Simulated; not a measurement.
# Ga_Zn (+1) in a 54-atom cell of ZnS (F-43m), part 2 of 2

Aim: the structure, spin and electronic states of Ga_Zn in ZnS (F-43m) with charge +1. The model is a cell of 54 host atoms with 1 Zn taken out and 1 Ga put in.

Plane-wave PAW DFT, r2SCAN; relaxation and single points of a defect supercell at fixed charge in a uniform background.

So far: The structure; Relaxation, r2SCAN.

## (3) Levels and charges at this geometry

Level of this step: plane-wave PAW DFT, r2SCAN; single point of a charged defect supercell on the structure relaxed with r2SCAN; PAW set soft_1.

The relaxed structure is kept and the sampling changed to a 2×2×2 shifted mesh. This run also reports how far each state near the gap is spread.

The sampling is now a 2×2×2 shifted mesh.

Input file qp1.point/input.yaml:

```yaml
crystal:
  checkpoint: "../qp1.relax.run"
  host: checkpoint
total_charge: 1
basis:
  ecutwfc: 500
  xc_grid: 2
hamiltonian:
  xc: r2scan
  pseudopotentials: { kind: paw, paw: { folder: soft_1 } }
kpoints:
  mp_grid: { grid: [2, 2, 2], shift: [0.5, 0.5, 0.5] }
scf:
  occupations: { method: fermi_dirac, width: 0.01 }
  max_iter: 100
output:
  forces: true
  eigenvalues: true
  charged_corrections:
    epsilon: 6.09
    static_epsilon: 9.21
    defect_position: [0.666667, 0.333333, 0.666667]
  eigenstates: { localisation: true }
  populations: true
  band_densities: [{ bands: [v1, v1] }, { bands: [c1, c1] }]
  write_density: true
  write_potential: true
  volumetric_format: npy
checkpoint:
  read: "../qp1.relax.run"
  write: "../qp1.point.run"
  compress: false
  write_wavefunctions: false
  write_every: 100000
```

Command:

```console
$ dft run input.yaml --threads 4 --pin off --max-ram 15073MiB --backend cpu --events-out ev --progress --plain --runs-dir out
```

Numbers of over 12 decimals in the logs are rounded to 6 here.

The log of the run:

```text
[...]
crystal.checkpoint: the structure is that of <dir>, a `relax` run, at its step 4: its result, under r2scan at a charge of 1 e; 54 atoms read, 0 with a starting moment; crystal.structure_sha256 for this input is
[...]
Crystal: 54 atoms, lattice volume = 1057.178 Å³
Basis set: ecut = 500 eV, 26813 PW (Γ), exchange–correlation on 180×180×180 points (8 copies of the dense FFT grid, shifted against one another)
Bands: 297, of which v1, the nominal top of the filled ones, is band 243 counted from 1 (242 counted from 0)
Symmetry: 1 space group operations
[...]
k-points: 4 of 8 (time reversal used)
[...]
Stability of the state it starts from, as read at its close in the unpolarized treatment: not read negative (Ritz values of 1 − χ₀K, real part plus size of imaginary part, from 1.0 to 1.1, by its mixing steps under no symmetry)
[...]
SCF iter   8: F=-114774.383872 eV  HF=-114774.383872 eV  |F-HF|=3.03e-9  |Δ(HF+E_count)|=   7.06e-7  Δρ=2.55e-6  dr2=5.47e-8  dr2_τ=5.92e-9  ethr=2.06e-11  ⟨swp⟩=17.8  Hψ=12489  notcnv=0
SCF 1 converged in 8 iterations: F = -114774.383872 eV  dr2 = 5.47e-8
[...]
SCF converged after 8 iterations
Free energy (F): -114774.383872 eV
[...]
Internal energy: -114774.383872 eV  (E = F + TS)
E sigma→0 (E₀):  -114774.383872 eV
Fermi energy:    7.042040 eV
[...]
--- Forces (eV/Å), atoms counted from 1 ---
  atom   1  Zn     0.01696411     0.02530286     0.02964902
  atom   2  S     -0.02704662    -0.02985544    -0.03396167
  [... 19 atoms left out ...]
  atom  22  S     -0.03994328    -0.04843635    -0.04762000
  [... 1 atom left out ...]
  atom  24  S      0.01484787    -0.00115654    -0.08718210
  atom  25  Zn     0.00961290     0.04358014     0.03002224
  [... 2 atoms left out ...]
  atom  28  S      0.01394161    -0.08945852     0.00575322
  [... 6 atoms left out ...]
  atom  35  Zn     0.01232928     0.03894693     0.02513494
  [... 4 atoms left out ...]
  atom  40  S     -0.08745996     0.01191148     0.01315554
  [... 2 atoms left out ...]
  atom  43  Zn     0.01864757     0.02566947     0.02477284
  [... 3 atoms left out ...]
  atom  47  Ga     0.01555194     0.01107268     0.01247573
  [... 3 atoms left out ...]
  atom  51  Zn     0.02818355     0.03443959     0.01932225
  [... 1 atom left out ...]
  atom  53  Zn     0.01975038     0.03189785     0.02401578
  [... 1 atom left out ...]
  max |Σ_I F_I| component: 6.70e-4 eV/Å
--- Charged-cell corrections in eV (Makov–Payne, q = +1.000 e, ε = 6.090 of the electrons, 9.210 with the ions) ---
[...]
E_corr1          = +0.335193  (monopole, q²α_M/2εL)
  F Makov-Payne    = n/a  (the rows are of the electrons' constant alone; dft place-levels tells what screens the charge)
[...]
--- Band table (eV) ---
[...]
[... further k-points left out ...]
--- Löwdin populations: 54 sites ---
  site symbol       q [e]
     0     Zn     10.6701
     1      S      7.1219
  [... 19 atoms left out ...]
    21      S      6.7778
  [... 1 atom left out ...]
    23      S      6.7793
    24     Zn     10.6719
  [... 2 atoms left out ...]
    27      S      6.7794
  [... 6 atoms left out ...]
    34     Zn     10.6720
  [... 4 atoms left out ...]
    39      S      6.7792
  [... 2 atoms left out ...]
    42     Zn     10.6713
  [... 3 atoms left out ...]
    46     Ga     12.6818
  [... 3 atoms left out ...]
    50     Zn     10.6719
  [... 1 atom left out ...]
    52     Zn     10.6714
  [... 1 atom left out ...]
  spilling = 0.010110 (of n_electrons = 486.000000)
--- Band densities, each state counted as filled ---
  window                                       electrons  max residual (eV)  cut levels
  bands: [v1, v1]                               2.000000             2.9e-9           0
  bands: [c1, c1]                               2.000000             1.2e-4           0
```

It took 2.8 min on 4 threads of Arm Neoverse V2, shared host; peak memory 7.2 GiB.

Under r2SCAN at a 2×2×2 shifted mesh the largest force component on this structure is 0.09 eV/Å.

States next to the filling edge at the first k-point, on the run's own zero (eigenstates.tsv). The participation number counts the atoms that a state is spread over, of 54; bands count from 0.

```csv
spin,band,energy (eV),occupation,participation,largest share on,share
both,237,4.929,2.00,35.4,S26,0.04
both,238,5.052,2.00,38.6,S14,0.05
both,239,5.118,2.00,41.1,S2,0.04
both,240,5.120,2.00,41.1,S32,0.04
both,241,5.541,2.00,38.4,S8,0.04
both,242,5.543,2.00,38.4,S50,0.04
both,243,8.535,0.00,23.0,Ga47,0.14
both,244,9.114,0.00,31.1,Ga47,0.11
both,245,9.523,0.00,40.6,Ga47,0.06
both,246,9.654,0.00,46.5,S22,0.04
both,247,9.658,0.00,27.8,Ga47,0.10
```

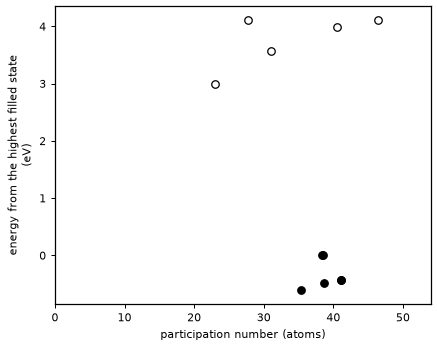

States next to the filling edge at the first k-point: energy against spread. Filled marks are occupied, open marks empty.

Under r2SCAN at the first k-point of a 2×2×2 shifted mesh, the highest filled state is spread over 38 of 54 atoms, and the lowest empty one, 2.99 eV above it, is spread over 23 of 54 atoms.

Valence electrons by atom (Löwdin), nearest atoms first, with the excess over far atoms of the same element, which can also hold differences between inequivalent host sites (the log counts sites from 0):

```csv
atom,distance from the centre (Å),electrons,excess
Ga47,0.01,12.682,-
S22,2.29,6.778,-0.345
S28,2.30,6.779,-0.344
S24,2.30,6.779,-0.344
S40,2.31,6.779,-0.344
Zn53,3.84,10.671,0.000
Zn25,3.84,10.672,0.001
Zn35,3.84,10.672,0.001
```

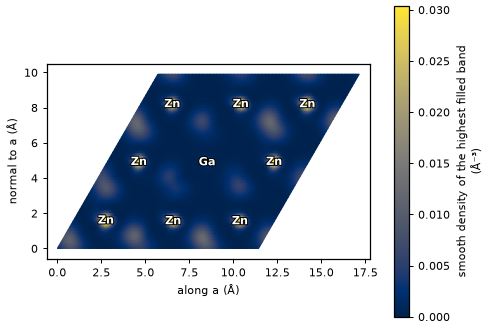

Smooth density of the highest filled band in the ac plane at fractional y = 0.333, through the centre, with atoms of Zn and Ga within 0.45 Å of it.

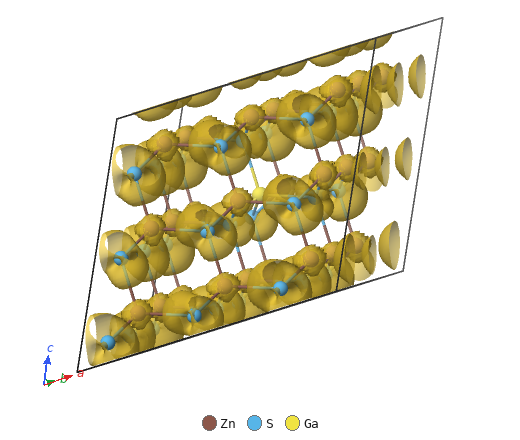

Surface of smooth density of the highest filled band = 0.0039 Å⁻³, which holds about 70 % of the integral of its size.

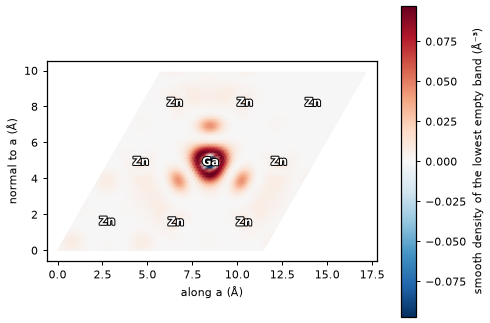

Smooth density of the lowest empty band in the ac plane at fractional y = 0.333, through the centre, with atoms of Zn and Ga within 0.45 Å of it.

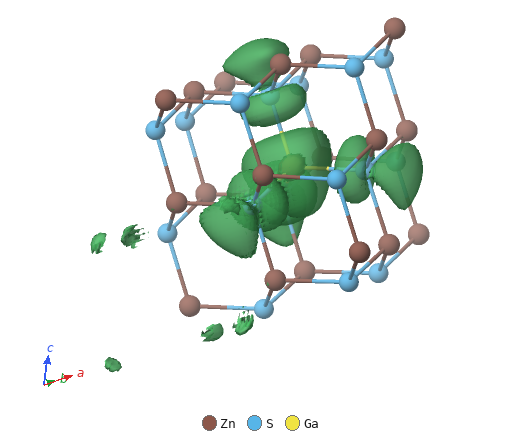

Surfaces of smooth density of the lowest empty band = ±0.011 Å⁻³, which hold about 50 % of the integral of its size. The two colours are the two signs. Atoms within 5.5 Å of the centre are drawn.

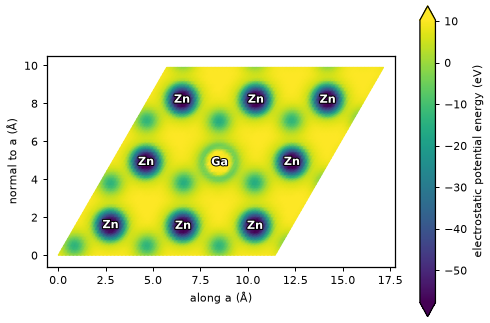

Electrostatic potential energy in the ac plane at fractional y = 0.333, through the centre, with atoms of Zn and Ga within 0.45 Å of it. With pseudopotentials it is smooth inside the atoms' cores, unlike the true potential.

From the caveats of place-levels on the r2SCAN run of this state at a 2×2×2 shifted mesh, each cut to its opening words:

- charge +1: it parts from the run at its places by a charge that spreads by about 1.8 Å along one vector (1.6 Å or more is wide), by its potential at epsilon 6.09, taken [...]
- charge +1: its alignment with the host at atomic sites is doubtful: the mean over the far sites moves by -0.0641 eV from their farther parts to their nearer, more than [...]

## (4) What came out

```yaml
charge: +1
total_moment: none, the run has no spin polarisation
energy_gained_in_the_first_finished_relaxation_of_this_state_as_set_up: 0.76 eV, from the randomly displaced start
largest_displacement_from_the_ideal_sites: 0.05 Å
neighbours_of_ga47: S 2.30, S 2.30, S 2.30, S 2.30, Zn 3.84, Zn 3.84, Zn 3.84, Zn 3.84, Zn 3.84, Zn 3.84, Zn 3.84, Zn 3.84, Zn 3.84, Zn 3.85 Å
move_of_ga47_off_its_site: 0.00 Å
highest_filled_state_at_the_first_k_point: spread over 38 of 54 atoms
lowest_empty_state_at_the_first_k_point: 2.99 eV above it, spread over 23 of 54 atoms
```

What this shows: At charge +1 the cell relaxes by 0.76 eV from its start (a figure that depends in part on that start) in its first finished relaxation; after the last one (r2SCAN) atoms stand up to 0.05 Å from the ideal sites; at the first k-point the highest filled state is spread over 38 of 54 atoms and the lowest empty one lies 2.99 eV above it. place-levels (r2SCAN) holds charge +1 at 0 μB, and puts (+1/0) at 2.81 eV (no change of the lowest state) above the valence top, with a gap of 2.70 eV. The energy fell by 0.765 eV from the randomly displaced start; against the sites as typed, Zn25 ends farthest off, by 0.05 Å, once the mean shift is taken out. Against a neutral run at the same places, place-levels reads the difference in charge as wide (1.76 Å where it is widest against the cell, wide from 1.62 Å); the carrier so read can be that of either run. Keep in mind: r2SCAN makes the gap too small and tends to spread out bound carriers.

[Logs are printed without paths, hosts, clocks, repeated set-up lines and the standing remarks that a program may print on its own settings, such as how far it seeks lower states.]

[Hosts, paths, dates, database ids (printed as entryN), source tags and the programs' standing remarks are cut or masked in the printed files.]

[A defect's name tells the site on which it was built; relaxed atoms can leave that site.]

[For some hosts the program warned that the k-mesh of the response run may be too coarse for force constants and the static dielectric constant; such warnings are not shown here.]
